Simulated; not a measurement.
# BH₃ (singlet): correlated methods under varied settings

What do other methods and options give for BH₃ (singlet) at this geometry, and how long do they take?

Program: an electronic-structure code, Gaussian basis. Level of theory: the settings change from run to run. These are calculated values, not measurements.

16 further runs of the same task are left out: 4 for a known fault of the program, 4 that didn't finish, 8 set aside as unsound or not needed.

## Step 1: The system

The geometry is a PBE0/def2-TZVP stationary point (not a proven minimum).

4 atoms, charge 0, spin multiplicity 1.

Atoms are counted from 1 here; the program's logs count them from 0.

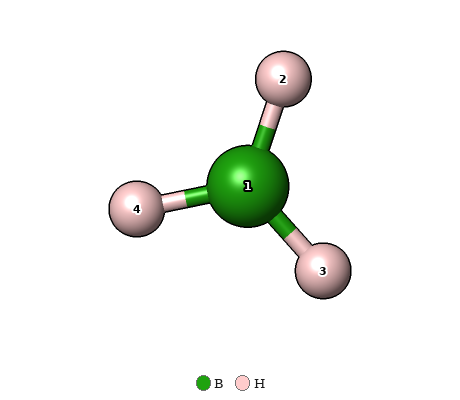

The geometry (boron green, hydrogen pink); atoms are numbered from 1 in the order of the file.

## Step 2: CASSCF(4,2)/6-31++G**

in.yaml reads:

```yaml
crystal:
  periodic: [false, false, false]
  atoms:
    - {symbol: B, position_ang: [0.000000, 0.000000, 0.000000]}
    - {symbol: H, position_ang: [1.193377, 0.014556, -0.000258]}
    - {symbol: H, position_ang: [-0.609294, 1.026213, -0.002837]}
    - {symbol: H, position_ang: [-0.584082, -1.040768, 0.003095]}
basis:
  gaussian: {orbitals: "6-31++G**"}
hamiltonian: {pseudopotentials: {relativity: none}}
correlation: {active_space: {window: {electrons: 4, orbitals: 2}}}
```

Command:

```sh
$ dft run in.yaml --threads 1 --pin off --events-out ev --progress --plain --max-ram 2393MiB
```

What it wrote:

```text
Functional definition: HF
  name "HF"
  cite "Fock, Z. Phys. 61, 126 (1930) doi:10.1007/BF01340294"
  parent pbe
  exchange = exact_x
  correlation = 0
340 factors; integrals over basis functions are off by at most 1.4e-3 eV
mean field evaluation 1: about -717.7956 eV, gradient 1.0e1 eV
mean field evaluation 2: about -717.7949 eV, gradient 1.0e1 eV
mean field evaluation 4: about -718.2036 eV, gradient 2.3e-1 eV
mean field evaluation 8: about -718.2038 eV, gradient 2.1e-5 eV
mean field -718.20381968 eV, -26.3935035572 hartree, gradient 2.1e-6 eV, S^2 0.000000; 0 other end points of the search recorded, 0 dependent functions left out
reference -718.20381968 eV, -26.3935035572 hartree; 4, 4 occupied and 33, 33 virtual orbitals, 340 factors
state -718.20381968 eV, -26.3935035572 hartree
Total energy: -718.20381968 eV, -26.3935035572 hartree
```

It took 0.15 s on 1 thread of Arm Neoverse V2, shared host.

From the report: 1 determinant; active occupations 2.00, 2.00. With so small a space the active step adds no correlation: the energy is the mean field's.

## Step 3: CASCI(6,4)/STO-3G

in.yaml: that of step 2 with these lines changed.

```diff
@@ -8,4 +8,4 @@
 basis:
-  gaussian: {orbitals: "6-31++G**"}
-hamiltonian: {pseudopotentials: {relativity: none}}
-correlation: {active_space: {window: {electrons: 4, orbitals: 2}}}
+  gaussian: {orbitals: STO-3G, fitting: {mean_field: def2-universal-jkfit}}
+correlation: {active_space: {window: {electrons: 6, orbitals: 4}, fixed_orbitals: true, states: [{multiplicity: 1, weights: [1, 0.5, 1]}]}}
+output: {forces: true}
```

The command is unchanged.

What it wrote (excerpt; [...] marks lines left out):

```text
Functional definition: HF
  name "HF"
  cite "Fock, Z. Phys. 61, 126 (1930) doi:10.1007/BF01340294"
  parent pbe
[...]
129 factors; integrals over basis functions are off by at most 3.5e-3 eV
[...]
mean field -709.36631803 eV, -26.0687313618 hartree, gradient 3.6e-7 eV, S^2 0.000000; 0 other end points of the search recorded, 0 dependent functions left out
reference -709.36631803 eV, -26.0687313618 hartree; 4, 4 occupied and 4, 4 virtual orbitals, 129 factors
state -709.48936688 eV, -26.0732533235 hartree
state -701.13298943 eV, -25.7661621165 hartree
state -701.13298523 eV, -25.7661619622 hartree
[...]
Total energy: -704.47553873 eV, -25.8889985376 hartree
Atom 0 at     0.000000     0.000000     0.000000 Å, force     0.000013     0.000000    -0.000000 eV/Å
Atom 1 at     1.193377     0.014556    -0.000258 Å, force    -0.447981    -0.005464     0.000097 eV/Å
Atom 2 at    -0.609294     1.026213    -0.002837 Å, force     0.228716    -0.385223     0.001065 eV/Å
Atom 3 at    -0.584082    -1.040768     0.003095 Å, force     0.219252     0.390687    -0.001162 eV/Å
Dipole moment:    -0.000000    -0.000000     0.000000 e Å
```

It took 0.06 s on 1 thread of Arm Neoverse V2, shared host.

From the report: 6 determinants; active occupations (of the averaged states) 2.00, 1.80, 1.60, 0.60.

## Step 4: CCSDT on RHF/STO-3G

in.yaml reads:

```yaml
crystal:
  periodic: [false, false, false]
  atoms:
    - {symbol: B, position_ang: [0.000000, 0.000000, 0.000000]}
    - {symbol: H, position_ang: [1.193377, 0.014556, -0.000258]}
    - {symbol: H, position_ang: [-0.609294, 1.026213, -0.002837]}
    - {symbol: H, position_ang: [-0.584082, -1.040768, 0.003095]}
basis:
  gaussian: {orbitals: STO-3G}
magnetization: {spin_polarized: false}
correlation: {method: ccsdt, electrons: outside_noble_gas}
output: {forces: true}
```

Same command.

What it wrote (excerpt; [...] marks lines left out):

```text
Functional definition: HF
  name "HF"
  cite "Fock, Z. Phys. 61, 126 (1930) doi:10.1007/BF01340294"
  parent pbe
[...]
108 factors; integrals over basis functions are off by at most 1.9e-8 eV
[...]
mean field -709.36244662 eV, -26.0685890901 hartree, gradient 9.2e-7 eV, S^2 0.000000; 1 other end points of the search recorded, 0 dependent functions left out
1 core orbitals not correlated: weight in the atoms' cores, before any rotation towards them, 1.000 or more for the frozen orbitals, at most 0.000 for the correlated occupied ones
reference -709.36244662 eV, -26.0685890901 hartree; 3, 3 occupied and 4, 4 virtual orbitals, 108 factors
second order -0.98725782 eV of doubles, -0.00000000 eV of singles
cycle   1  -1.28697567 eV  change   -3.0e-1 eV  update   4.0e-2
[...]
cycle  10  -1.44758601 eV  change   -2.9e-7 eV  update   4.1e-8
[...]
Total energy: -710.81003263 eV, -26.1217868946 hartree
Atom 0 at     0.000000     0.000000     0.000000 Å, force     0.000013     0.000000    -0.000000 eV/Å
Atom 1 at     1.193377     0.014556    -0.000258 Å, force    -0.295089    -0.003599     0.000064 eV/Å
Atom 2 at    -0.609294     1.026213    -0.002837 Å, force     0.150655    -0.253748     0.000701 eV/Å
Atom 3 at    -0.584082    -1.040768     0.003095 Å, force     0.144421     0.257347    -0.000765 eV/Å
Dipole moment:    -0.000000    -0.000000     0.000000 e Å
```

Run time: 0.12 s. Hardware: 1 thread of Arm Neoverse V2, shared host.

From the report: correlation -1.4476 eV; T1 0.002; largest double amplitude 0.06.

## Step 5: CCSD(T) on UHF/6-31G*

in.yaml: that of step 4 with these lines changed.

```diff
@@ -8,5 +8,4 @@
 basis:
-  gaussian: {orbitals: STO-3G}
-magnetization: {spin_polarized: false}
-correlation: {method: ccsdt, electrons: outside_noble_gas}
-output: {forces: true}
+  gaussian: {orbitals: "6-31G*"}
+magnetization: {spin_polarized: true, initial_magnetization: 0}
+correlation: {method: ccsd_t, electrons: valence, diis_vectors: 12}
```

Same command.

What it wrote (excerpt; [...] marks lines left out):

```text
Functional definition: HF
  name "HF"
  cite "Fock, Z. Phys. 61, 126 (1930) doi:10.1007/BF01340294"
  parent pbe
[...]
235 factors; integrals over basis functions are off by at most 7.0e-4 eV
[...]
mean field -718.10761747 eV, -26.3899681912 hartree, gradient 1.5e-6 eV, S^2 0.000000; 0 other end points of the search recorded, 0 dependent functions left out
1 core orbitals not correlated: weight in the atoms' cores, before any rotation towards them, 1.000 or more for the frozen orbitals, at most 0.000 for the correlated occupied ones
reference -718.10761747 eV, -26.3899681912 hartree; 3, 3 occupied and 17, 17 virtual orbitals, 235 factors
second order -2.02096252 eV of doubles, -0.00000000 eV of singles
cycle   1  -2.39900202 eV  change   -3.8e-1 eV  update   4.1e-2
[...]
cycle   8  -2.53773646 eV  change    1.5e-6 eV  update   1.5e-6
perturbative correction -0.03828725 eV, -0.0014070304 hartree
Total energy: -720.68364118 eV, -26.4846353163 hartree
```

It took 0.24 s on 1 thread of Arm Neoverse V2, shared host.

From the report: ⟨S²⟩ of the determinant 0.000 (pure singlet: 0.00); correlation -2.5760 eV; T1 0.008; largest double amplitude 0.05.

## Step 6: NEVPT4(SD)(6,4)/STO-3G

in.yaml: that of step 5 with these lines changed.

```diff
@@ -8,4 +8,3 @@
 basis:
-  gaussian: {orbitals: "6-31G*"}
-magnetization: {spin_polarized: true, initial_magnetization: 0}
-correlation: {method: ccsd_t, electrons: valence, diis_vectors: 12}
+  gaussian: {orbitals: STO-3G}
+correlation: {method: fic_nevpt4_sd, electrons: valence, active_space: {window: {electrons: 6, orbitals: 4}}}
```

Launched as before.

What it wrote:

```text
Functional definition: HF
  name "HF"
  cite "Fock, Z. Phys. 61, 126 (1930) doi:10.1007/BF01340294"
  parent pbe
  exchange = exact_x
  correlation = 0
100 factors; integrals over basis functions are off by at most 9.0e-6 eV
mean field evaluation 1: about -708.8112 eV, gradient 1.1e1 eV
mean field evaluation 2: about -708.8078 eV, gradient 1.1e1 eV
mean field evaluation 4: about -709.3626 eV, gradient 2.8e-1 eV
mean field evaluation 8: about -709.3624 eV, gradient 2.0e-5 eV
mean field -709.36242704 eV, -26.0685883707 hartree, gradient 9.2e-7 eV, S^2 0.000000; 0 other end points of the search recorded, 0 dependent functions left out
reference -709.36242704 eV, -26.0685883707 hartree; 4, 4 occupied and 4, 4 virtual orbitals, 100 factors
state -709.77120481 eV, -26.0836106764 hartree
state -709.77120481 eV, -26.0836106764 hartree; corrected -710.70958487 eV, -26.1180955078 hartree
state -709.48614403 eV, -26.0731348863 hartree
state -709.48614403 eV, -26.0731348863 hartree; corrected -710.67723883 eV, -26.1169068125 hartree
state -709.77120481 eV, -26.0836106764 hartree; corrected -710.70958487 eV, -26.1180955078 hartree
Total energy: -710.70958487 eV, -26.1180955078 hartree
```

Wall time 0.3 s (1 thread of Arm Neoverse V2, shared host).

From the report: 10 determinants; active occupations 2.00, 2.00, 1.98, 0.02.

## Step 7: MRCISD+Q(8,4)/STO-3G

in.yaml: that of step 6 with these lines changed.

```diff
@@ -9,2 +9,2 @@
   gaussian: {orbitals: STO-3G}
-correlation: {method: fic_nevpt4_sd, electrons: valence, active_space: {window: {electrons: 6, orbitals: 4}}}
+correlation: {method: fic_mrcisd_q, electrons: all, active_space: {window: {electrons: 8, orbitals: 4}}}
```

Launched as before.

What it wrote (excerpt; [...] marks lines left out):

```text
Functional definition: HF
  name "HF"
  cite "Fock, Z. Phys. 61, 126 (1930) doi:10.1007/BF01340294"
  parent pbe
[...]
100 factors; integrals over basis functions are off by at most 9.0e-6 eV
[...]
mean field -709.36242704 eV, -26.0685883707 hartree, gradient 9.2e-7 eV, S^2 0.000000; 0 other end points of the search recorded, 0 dependent functions left out
reference -709.36242704 eV, -26.0685883707 hartree; 4, 4 occupied and 4, 4 virtual orbitals, 100 factors
state -709.36242704 eV, -26.0685883707 hartree
contracted CI cycle   1: correlation 0.00000000 eV, 0.0000000000 hartree, residual 8.35e0 eV
contracted CI cycle   2: correlation -1.39264768 eV, -0.0511788583 hartree, residual 1.65e0 eV
contracted CI cycle   3: correlation -1.42221308 eV, -0.0522653668 hartree, residual 3.23e-1 eV
contracted CI cycle   4: correlation -1.42297159 eV, -0.0522932413 hartree, residual 6.53e-2 eV
contracted CI cycle   5: correlation -1.42302189 eV, -0.0522950899 hartree, residual 1.71e-2 eV
contracted CI cycle   6: correlation -1.42302473 eV, -0.0522951941 hartree, residual 2.50e-3 eV
contracted CI cycle   7: correlation -1.42302483 eV, -0.0522951981 hartree, residual 8.16e-4 eV
state -709.36242704 eV, -26.0685883707 hartree; corrected -710.83002679 eV, -26.1225216665 hartree
Total energy: -710.83002679 eV, -26.1225216665 hartree
```

It took 0.15 s on 1 thread of Arm Neoverse V2, shared host.

From the report: 1 determinant; active occupations 2.00, 2.00, 2.00, 2.00.

## Step 8: FCI/6-31G*

in.yaml: that of step 7 with these lines changed.

```diff
@@ -8,3 +8,3 @@
 basis:
-  gaussian: {orbitals: STO-3G}
-correlation: {method: fic_mrcisd_q, electrons: all, active_space: {window: {electrons: 8, orbitals: 4}}}
+  gaussian: {orbitals: "6-31G*"}
+correlation: {method: fci, electrons: outside_noble_gas}
```

The command is unchanged.

What it wrote:

```text
Functional definition: HF
  name "HF"
  cite "Fock, Z. Phys. 61, 126 (1930) doi:10.1007/BF01340294"
  parent pbe
  exchange = exact_x
  correlation = 0
391 factors; integrals over basis functions are off by at most 1.4e-7 eV
mean field evaluation 1: about -717.7201 eV, gradient 9.5e0 eV
mean field evaluation 2: about -717.7207 eV, gradient 9.5e0 eV
mean field evaluation 4: about -718.1074 eV, gradient 2.2e-1 eV
mean field evaluation 8: about -718.1076 eV, gradient 2.1e-4 eV
mean field -718.10761938 eV, -26.3899682615 hartree, gradient 8.2e-7 eV, S^2 0.000000; 0 other end points of the search recorded, 0 dependent functions left out
1 core orbitals not correlated: weight in the atoms' cores, before any rotation towards them, 1.000 or more for the frozen orbitals, at most 0.000 for the correlated occupied ones
reference -718.10761938 eV, -26.3899682615 hartree; 3, 3 occupied and 17, 17 virtual orbitals, 391 factors
state -720.69321783 eV, -26.4849872517 hartree
Total energy: -720.69321783 eV, -26.4849872517 hartree
```

Run time: 1.1 s. Hardware: 1 thread of Arm Neoverse V2, shared host.

From the report: 332,508 determinants, symmetry A1.

## Step 9: NEVPT2(2,9)/6-31G*

in.yaml: that of step 8 with these lines changed.

```diff
@@ -9,2 +9,2 @@
   gaussian: {orbitals: "6-31G*"}
-correlation: {method: fci, electrons: outside_noble_gas}
+correlation: {method: sc_nevpt2, electrons: valence, active_space: {window: {electrons: 2, orbitals: 9}, states: [{multiplicity: 1, weights: [1, 1]}]}}
```

Same command.

What it wrote:

```text
Functional definition: HF
  name "HF"
  cite "Fock, Z. Phys. 61, 126 (1930) doi:10.1007/BF01340294"
  parent pbe
  exchange = exact_x
  correlation = 0
391 factors; integrals over basis functions are off by at most 1.4e-7 eV
mean field evaluation 1: about -717.7201 eV, gradient 9.5e0 eV
mean field evaluation 2: about -717.7207 eV, gradient 9.5e0 eV
mean field evaluation 4: about -718.1074 eV, gradient 2.2e-1 eV
mean field evaluation 8: about -718.1076 eV, gradient 2.1e-4 eV
mean field -718.10761938 eV, -26.3899682615 hartree, gradient 8.2e-7 eV, S^2 0.000000; 0 other end points of the search recorded, 0 dependent functions left out
reference -718.10761938 eV, -26.3899682615 hartree; 4, 4 occupied and 17, 17 virtual orbitals, 391 factors
state -718.57085391 eV, -26.4069918164 hartree
state -711.83045487 eV, -26.1592867204 hartree
state -718.57085391 eV, -26.4069918164 hartree; corrected -720.14986700 eV, -26.4650194772 hartree
state -711.83045487 eV, -26.1592867204 hartree; corrected -713.78831778 eV, -26.2312368554 hartree
Total energy: -716.96909239 eV, -26.3481281663 hartree
```

Wall time 0.75 s (1 thread of Arm Neoverse V2, shared host).

From the report: 27 determinants; active occupations (of the averaged states) 1.48, 0.50, 0.01, 0.00, 0.00, 0.00, 0.00, 0.00, 0.00.

## Step 10: CISDT/cc-pVDZ

in.yaml: that of step 9 with these lines changed.

```diff
@@ -8,3 +8,4 @@
 basis:
-  gaussian: {orbitals: "6-31G*"}
-correlation: {method: sc_nevpt2, electrons: valence, active_space: {window: {electrons: 2, orbitals: 9}, states: [{multiplicity: 1, weights: [1, 1]}]}}
+  gaussian: {orbitals: cc-pVDZ}
+correlation: {active_space: {ras: {orbitals: [3, 0, 25], electrons: 6, max_holes: 3, max_particles: 3}, fixed_orbitals: true}}
+output: {forces: true}
```

Launched as before.

What it wrote (excerpt; [...] marks lines left out):

```text
Functional definition: HF
  name "HF"
  cite "Fock, Z. Phys. 61, 126 (1930) doi:10.1007/BF01340294"
  parent pbe
[...]
259 factors; integrals over basis functions are off by at most 1.2e-3 eV
[...]
mean field -718.12951158 eV, -26.3907727847 hartree, gradient 2.3e-6 eV, S^2 0.000000; 0 other end points of the search recorded, 0 dependent functions left out
reference -718.12951158 eV, -26.3907727847 hartree; 4, 4 occupied and 25, 25 virtual orbitals, 259 factors
state -721.24184733 eV, -26.5051490143 hartree
[...]
Total energy: -721.24184733 eV, -26.5051490143 hartree
Atom 0 at     0.000000     0.000000     0.000000 Å, force     0.000010     0.000000    -0.000000 eV/Å
Atom 1 at     1.193377     0.014556    -0.000258 Å, force     0.347204     0.004235    -0.000075 eV/Å
Atom 2 at    -0.609294     1.026213    -0.002837 Å, force    -0.177275     0.298574    -0.000825 eV/Å
Atom 3 at    -0.584082    -1.040768     0.003095 Å, force    -0.169939    -0.302809     0.000900 eV/Å
Dipole moment:    -0.000000    -0.000000     0.000000 e Å
```

Wall time 0.78 s (1 thread of Arm Neoverse V2, shared host).

From the report: 39,576 determinants.

## Step 11: All runs side by side

```
                                      level         correlated  functions  energy (eV)    time
                      CASSCF(4,2)/6-31++G**                            37    -718.2038  0.15 s
 CASCI(6,4)/STO-3G (mean of several states)                             8    -704.4755  0.06 s
                        CCSDT on RHF/STO-3G  outside noble gas          8    -710.8100  0.12 s
                      CCSD(T) on UHF/6-31G*            valence         21    -720.6836  0.24 s
                     NEVPT4(SD)(6,4)/STO-3G            valence          8    -710.7096   0.3 s
                       MRCISD+Q(8,4)/STO-3G                all          8    -710.8300  0.15 s
                                 FCI/6-31G*  outside noble gas         21    -720.6932   1.1 s
NEVPT2(2,9)/6-31G* (mean of several states)            valence         21    -716.9691  0.75 s
                              CISDT/cc-pVDZ            valence         29    -721.2418  0.78 s
```

## Step 12: Summary of results

| quantity | value |
| --- | --- |
| runs | 9 |
| quickest | CASCI(6,4)/STO-3G (mean of several states), 0.06 s |
| slowest | FCI/6-31G*, 1.1 s |

**Reading.** Total energies in different bases, with other cores or another treatment of relativity can't be set against each other. FCI/6-31G* took 19 times as long as CASCI(6,4)/STO-3G (mean of several states); the jobs differ in more than the method.
